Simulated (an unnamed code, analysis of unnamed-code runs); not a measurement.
# V_S (site 2) in SrAl2S4 (Cccm), charge +1, part 2 of 2

One charge state (+1) of a vacancy in SrAl2S4 (Cccm), run in a cell of 56 host atoms with 1 S taken out.

unnamed code; plane-wave PAW DFT, PBEsol; relaxation and single points of a defect supercell at fixed charge in a uniform background.

So far: Set-up; Relaxing the atoms, PBEsol.

## Step 3: Levels and charges at this geometry

Level of this step: plane-wave PAW DFT, PBEsol; single point of a charged defect supercell on the structure relaxed with PBEsol (unnamed code).

This run also reports how far each state near the gap is spread, and the spin density at the nuclei.

qp1_M1.point/input.yaml

```yaml
crystal:
  checkpoint: "../qp1_M1.relax_smeared.run"
  host: checkpoint
total_charge: 1
basis:
  ecutwfc: 700
  xc_grid: 2
hamiltonian:
  xc: pbesol
kpoints:
  mp_grid: { grid: [1, 1, 1] }
magnetization:
  spin_polarized: true
  initial_magnetization: 1
  spin_locking: { lock_magnetization: hard }
scf:
  occupations: { method: fermi_dirac, width: 0.01 }
  max_iter: 100
output:
  forces: true
  eigenvalues: true
  charged_corrections:
    epsilon: [5.15, 4.65, 4.64]
    static_epsilon: [9.32, 8.46, 7.92]
    defect_position: [0.417431, 0.417431, 0.832569]
  eigenstates: { localisation: true }
  populations: true
  efg: {}
  band_densities: [{ bands: [v1, v1] }, { bands: [c1, c1] }]
  write_density: true
  write_potential: true
  volumetric_format: npy
checkpoint:
  read: "../qp1_M1.relax_smeared.run"
  write: "../qp1_M1.point.run"
  compress: false
  write_wavefunctions: false
  write_every: 100000
```

Run with:

```sh
dft run input.yaml --threads 4 --pin off --max-ram 7536MiB --backend cpu --events-out ev --progress --plain --runs-dir out
```

Numbers of over 12 decimals in the logs are rounded to 6 here.

Log:

```text
[...]
crystal.checkpoint: the structure is that of <dir>, a `relax` run, at its step 6: its result, under pbesol at a charge of 1 e; 55 atoms read, 0 with a starting moment; crystal.structure_sha256 for this input is
Sr: output.efg is read without spin–orbit coupling, which moves field gradients at and beside such atoms by some per cent and up to a factor of two; PAW files take it under magnetization.noncollinear and magnetization.spin_orbit
[...]
Crystal: 55 atoms, lattice volume = 1277.713 Å³
Basis set: ecut = 700 eV, 53781 PW (Γ), exchange–correlation on 256×216×216 points (8 copies of the dense FFT grid, shifted against one another)
Bands: 212, of which v1, the nominal top of the filled ones, is band 157 counted from 1 (156 counted from 0)
Symmetry: 1 space group operations
[...]
k-points: 1
[...]
Starting moments: Σ|m| = 1 μB on 55 of 55 sites; this step starts from the density that it was given
[...]
SCF iter   1: F=—  HF=-63846.692548 eV  |F-HF|=—  |Δ(HF+E_count)|=         —  Δρ=3.90e-7 (↑3.66e-7 ↓3.90e-7)  dr2=9.69e-9  dr2_m=2.52e-10  M=1.000 μB ∫|m|=1.051 μB  β_m=0.30  ethr=9.76e-12  ⟨swp⟩=5.0  Hψ=1045  notcnv=0
[...]
SCF iter   2: F=-63846.692548 eV  HF=-63846.692548 eV  |F-HF|=3.88e-9  |Δ(HF+E_count)|=   2.18e-9  Δρ=2.94e-7 (↑2.82e-7 ↓2.94e-7)  dr2=5.65e-9  dr2_m=1.53e-10  M=1.000 μB ∫|m|=1.051 μB  ethr=3.09e-12  ⟨swp⟩=6.5  Hψ=2001  notcnv=0
SCF 1 converged in 2 iterations: F = -63846.692548 eV  dr2 = 5.65e-9
[...]
SCF converged after 2 iterations
Magnetization: 1.0000 μB (157.0000 up, 156.0000 down)
Absolute magnetization: 1.0538 μB (∫|ρ↑−ρ↓|, with the PAW one-centre terms)
[...]
Per-site moments (μB) at R_I (Å): [(0.000945632, 1.258041), (0.00052847, 1.251103), (0.000946289, 1.257936), [... 52 left out ...]
Free energy (F): -63846.692548 eV
[...]
Internal energy: -63846.692548 eV  (E = F + TS)
E sigma→0 (E₀):  -63846.692548 eV
Fermi energy:    5.548391 (↑ 6.303801, ↓ 5.169063) eV
[...]
--- Forces (eV/Å), atoms counted from 1 ---
  atom   1  Sr    -0.00031410    -0.00010774    -0.00004353
  atom   2  Sr     0.00022000     0.00045476     0.00024911
  [... 3 atoms left out ...]
  atom   6  Sr    -0.00020105    -0.00014780    -0.00027943
  [... 1 atom left out ...]
  atom   8  Sr     0.00014150     0.00155245    -0.00036174
  [... 3 atoms left out ...]
  atom  12  Al    -0.00011608    -0.00007910     0.00135664
  [... 1 atom left out ...]
  atom  14  Al    -0.00059909     0.00009721     0.00049997
  [... 3 atoms left out ...]
  atom  18  Al    -0.00008285    -0.00028504    -0.00169931
  [... 9 atoms left out ...]
  atom  28  S      0.00000011     0.00029988     0.00061441
  [... 1 atom left out ...]
  atom  30  S      0.00069028    -0.00008764     0.00042371
  [... 17 atoms left out ...]
  atom  48  S      0.00005558    -0.00064860    -0.00029915
  atom  49  S      0.00027402     0.00029175     0.00010183
  [... 2 atoms left out ...]
  atom  52  S     -0.00043604    -0.00001891     0.00021963
  [... 3 atoms left out ...]
  max |Σ_I F_I| component: 1.36e-5 eV/Å
--- PAW observables at the nuclei: V_zz in 10²¹ V/m², potentials from the cell's mean, atoms counted from 1 ---
  [... 10 lines on atoms farther from the defect left out ...]
  atom   6  Sr V_zz =    +4.897809   η = 0.6329   by run symmetry: allowed
            electrostatic potential = -5505.944498 V   contact ρ = 400380.567062 e/Å³   contact ρ_s (e/Å³): all electrons +0.027203, valence +0.027090
  [... 2 lines on atoms farther from the defect left out ...]
  atom   8  Sr V_zz =    +4.900963   η = 0.6325   by run symmetry: allowed
[...]
atom  12  Al V_zz =    +3.822529   η = 0.5099   by run symmetry: allowed
[...]
atom  14  Al V_zz =    +3.828593   η = 0.5093   by run symmetry: allowed
[...]
atom  18  Al V_zz =    -1.261482   η = 0.3115   by run symmetry: allowed
[...]
atom  28  S  V_zz =    +5.366608   η = 0.9759   by run symmetry: allowed
[...]
atom  30  S  V_zz =    +5.363565   η = 0.9765   by run symmetry: allowed
[...]
atom  48  S  V_zz =    -7.334311   η = 0.3747   by run symmetry: allowed
[...]
atom  49  S  V_zz =    -5.348338   η = 0.4903   by run symmetry: allowed
[...]
atom  52  S  V_zz =    -5.349759   η = 0.4906   by run symmetry: allowed
[...]
F Makov-Payne    = n/a  (the rows are of the electrons' constant alone; dft place-levels tells what screens the charge)
[...]
--- Band table (eV) ---
[...]
--- Löwdin populations: 55 sites ---
  site symbol       q [e]    m [muB]
     0     Sr      8.3099     0.0024
     1     Sr      8.3069     0.0042
  [... 3 atoms left out ...]
     5     Sr      8.3049     0.0072
  [... 1 atom left out ...]
     7     Sr      8.3049     0.0072
  [... 3 atoms left out ...]
    11     Al      2.5470     0.3217
  [... 1 atom left out ...]
    13     Al      2.5467     0.3212
  [... 3 atoms left out ...]
    17     Al      2.4420     0.0001
  [... 9 atoms left out ...]
    27      S      6.5318     0.0242
  [... 1 atom left out ...]
    29      S      6.5318     0.0242
  [... 17 atoms left out ...]
    47      S      6.4774     0.1600
    48      S      6.5778     0.0020
  [... 2 atoms left out ...]
    51      S      6.5778     0.0020
  [... 3 atoms left out ...]
  spilling = 0.012347 (of n_electrons = 313.000000)
--- Band densities, each state counted as filled ---
  window                                       electrons  max residual (eV)  cut levels
  bands: [v1, v1]                    1.000000 + 1.000000             3.4e-5           0
  bands: [c1, c1]                    1.000000 + 1.000000             1.6e-5           0
```

It took 11 s on 4 threads of AMD EPYC 9R45, shared host; peak memory 3.8 GiB.

States next to the filling edge at the first k-point, on the run's own zero (eigenstates.tsv). The participation number counts the atoms that a state is spread over, of 55; bands count from 0.

```csv
spin,band,energy (eV),occupation,participation,largest share on,share
down,150,4.011,1.00,36.2,S41,0.04
down,151,4.030,1.00,15.7,S54,0.11
down,152,4.131,1.00,26.8,S47,0.09
down,153,4.173,1.00,18.6,S53,0.11
down,154,4.268,1.00,18.9,S47,0.07
down,155,4.321,1.00,18.8,S36,0.07
down,156,6.017,0.00,6.2,Al12,0.26
down,157,8.013,0.00,9.3,Al12,0.21
down,158,8.155,0.00,40.5,Sr6,0.05
down,159,8.258,0.00,50.0,Al9,0.03
down,160,8.329,0.00,47.4,Sr5,0.03
up,151,4.006,1.00,35.9,S41,0.04
up,152,4.127,1.00,26.1,S47,0.10
up,153,4.167,1.00,18.8,S53,0.12
up,154,4.266,1.00,18.9,S47,0.07
up,155,4.320,1.00,18.8,S36,0.07
up,156,5.080,1.00,6.2,Al12,0.25
up,157,7.528,0.00,6.6,Al12,0.26
up,158,8.144,0.00,40.7,Sr6,0.05
up,159,8.228,0.00,49.8,Sr6,0.03
up,160,8.319,0.00,48.3,Sr6,0.03
up,161,8.391,0.00,32.1,Al12,0.07
```

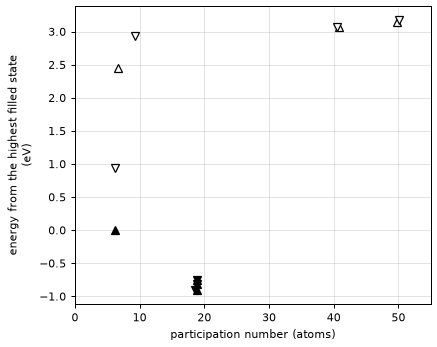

States next to the filling edge at the first k-point: energy against spread. Filled marks are occupied, open marks empty; triangles up and down are the spins.

Under PBEsol at the zone centre alone, the highest filled state is spin up, spread over 6 of 55 atoms, and the lowest empty one, 0.94 eV above it, is spin down, spread over 6 of 55 atoms.

Valence electrons by atom (Löwdin), nearest atoms first, with the excess over far atoms of the same element, which can also hold differences between inequivalent host sites (the log counts sites from 0):

```csv
atom,distance from the centre (Å),electrons,excess
Al12,2.38,2.547,0.099
Al14,2.39,2.547,0.099
Sr8,3.24,8.305,-0.005
Sr6,3.26,8.305,-0.005
S52,3.41,6.578,0.012
S49,3.42,6.578,0.012
S48,3.55,6.477,-0.089
S28,3.67,6.532,-0.034
```

The largest moments in the atoms' spheres: S48 0.10, Al12 0.05, Al14 0.05, S28 0.02, S30 0.02, S31 0.01 μB.

Contact couplings A = (2/3) μ0 ge μB gN μN ρs / (2S h), for each element's most abundant magnetic isotope:

```csv
atom,isotope,distance from the centre (Å),contact spin density (e/Å³),A (MHz)
Al12,27Al,2.38,1.03,177.1
Al14,27Al,2.39,1.02,176.5
S48,33S,3.55,0.181,9.2
S45,33S,6.82,0.155,7.9
S27,33S,6.98,0.121,6.1
S29,33S,6.99,0.121,6.1
Al16,27Al,5.74,0.0354,6.1
Al10,27Al,5.76,0.0353,6.1
S31,33S,3.88,0.113,5.7
S25,33S,3.88,0.113,5.7
```

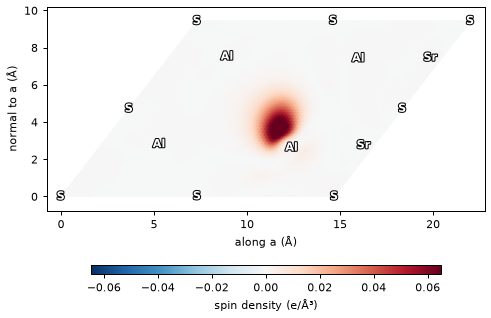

Spin density in the ac plane at fractional y = 0.417, through the centre, with atoms of Sr and Al and S within 0.45 Å of it.

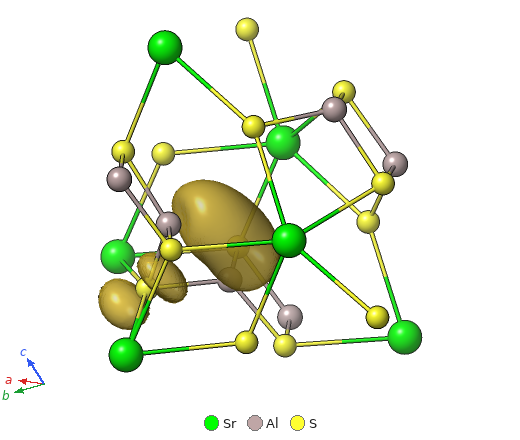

Surface of spin density = 0.022 e/Å³, which holds about 50 % of the integral of its size. Atoms within 5.5 Å of the centre are drawn.

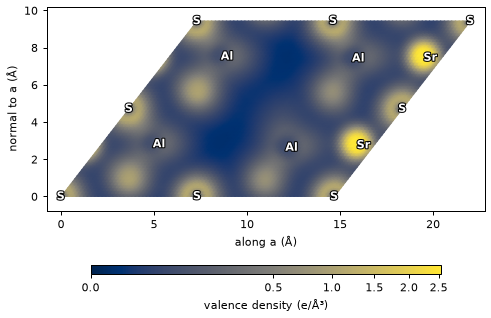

Valence density in the ac plane at fractional y = 0.417, through the centre, with atoms of Sr and Al and S within 0.45 Å of it. It is the smooth field of the valence electrons, not physical close to the nuclei. The colour scale is stretched toward low values.

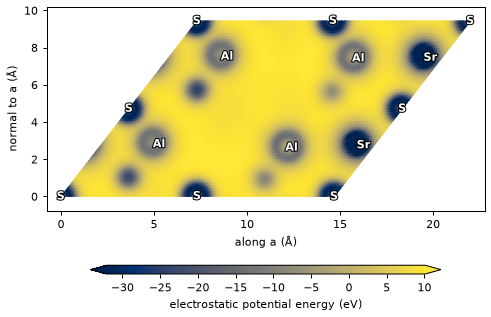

Electrostatic potential energy in the ac plane at fractional y = 0.417, through the centre, with atoms of Sr and Al and S within 0.45 Å of it. With pseudopotentials it is smooth inside the atoms' cores, unlike the true potential.

From the caveats of place-levels on the PBEsol run of this state at the zone centre alone, each cut to its opening words:

- charge +1 (1 μB): its only k-point is the zone centre, where a defect's energies can be off by tenths of an eV or more
- charge +1 (1 μB): its displacements don't fall off away from the defect: farther atoms stand 0.029 Å off the host's places
- charge +1 (1 μB): flagged: stability check not made

## Step 4: Results

| Property | Result |
| --- | --- |
| charge | +1 |
| total moment | 1.00 μB, locked in the input |
| energy gained in the first finished relaxation of this state as set up | 1.65 eV, from the randomly displaced start |
| largest displacement from the ideal sites | 0.15 Å |
| atoms nearest to the centre | Al 2.38, Al 2.39, Sr 3.24, Sr 3.26, S 3.41, S 3.42 Å |
| correction by place-levels, image charge and alignment (PBEsol) | 0.05 eV |
| highest filled state at the first k-point | spin up, spread over 6 of 55 atoms |
| lowest empty state at the first k-point | 0.94 eV above it, spin down, spread over 6 of 55 atoms |
| largest contact hyperfine coupling | 177 MHz (27Al, Al12) |

What this shows: At charge +1 the cell relaxes by 1.65 eV from its start (a figure that depends in part on that start) in its first finished relaxation; after the last one (PBEsol) atoms stand up to 0.15 Å from the ideal sites; at the first k-point the highest filled state is spread over 6 of 55 atoms and the lowest empty one lies 0.94 eV above it. place-levels (PBEsol) holds charge +1 at 1 μB, and puts (+1/0) at 1.00 eV above the valence top, with a gap of 3.80 eV. The energy fell by 1.651 eV from the randomly displaced start; against the sites as typed, Al14 ends farthest off, by 0.15 Å, once the mean shift is taken out. Against a neutral run at the same places, place-levels reads the difference in charge as narrow (1.26 Å where it is widest against the cell, wide from 1.60 Å); the carrier so read can be that of either run. Keep in mind: sampling at the zone centre alone can move energies of charged and open-shell states by tenths of an eV or more in cells of this size; PBEsol makes the gap too small and tends to spread out bound carriers.

[Logs are printed without paths, hosts, clocks, repeated set-up lines and the standing remarks that a program may print on its own settings, such as how far it seeks lower states.]

[Hosts, paths, dates, database ids (printed as entryN), source tags and the programs' standing remarks are cut or masked in the printed files.]

[A defect's name tells the site on which it was built; relaxed atoms can leave that site.]

[For some hosts the program warned that the k-mesh of the response run may be too coarse for force constants and the static dielectric constant; such warnings are not shown here.]
